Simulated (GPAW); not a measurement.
# KZnF₃: how losses change with momentum transfer

KZnF₃ in the cubic space group Pm3̄m, a = 4.050 Å. GPAW computed the loss function with PBE in the random-phase approximation, with local fields, on 8 × 8 × 8 k-points and with Lorentzian lines of 0.30 eV full width. Each curve belongs to one momentum that the fast electron hands over, and is widened by a Gaussian of 0.8 eV, much as a spectrometer would do.

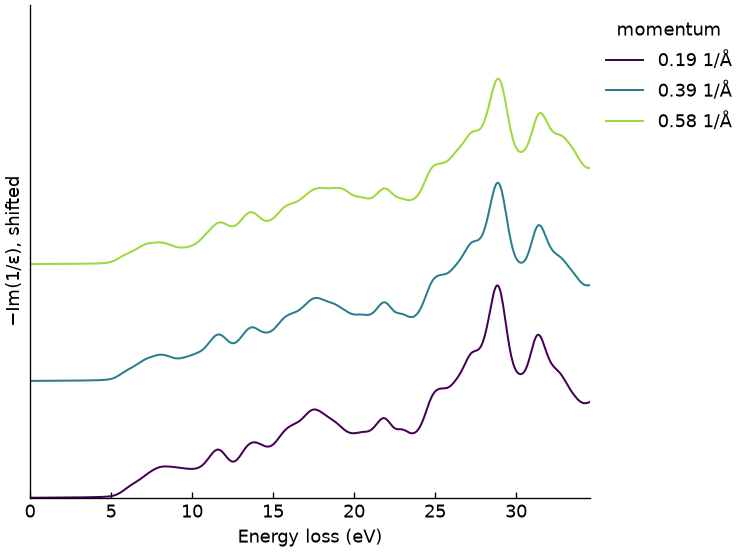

| momentum (1/Å) | highest point (eV) | its height |
| --- | --- | --- |
| 0.19 | 28.9 | 1.26 |
| 0.39 | 28.9 | 1.17 |
| 0.58 | 28.9 | 1.10 |

The highest point hardly moves, staying within 0.1 eV, while its height goes from 1.26 to 1.10. The momentum points along a cube edge.

Small ripples in the curves can come from the mesh. PBE's too small a gap and the missing excitons shift and reshape the losses near the onset.

Measured cost of this study's runs, whether or not they are used above (GPAW, PBE, KZnF3, 5 atoms, cutoff 500 eV), all on 1 thread of Arm Neoverse N1, shared host:

| run | k-mesh | local-field cutoff | wall time |
| --- | --- | --- | --- |
| SCF | 6×6×6 | – | 31 s |
| states at fixed density | 8×8×8 | – | 5.6 min |
| loss spectrum | 8×8×8 | 50 eV | 2.1 min |

Each time is that of one step. Some steps read the files of earlier runs, which need not all be listed here.
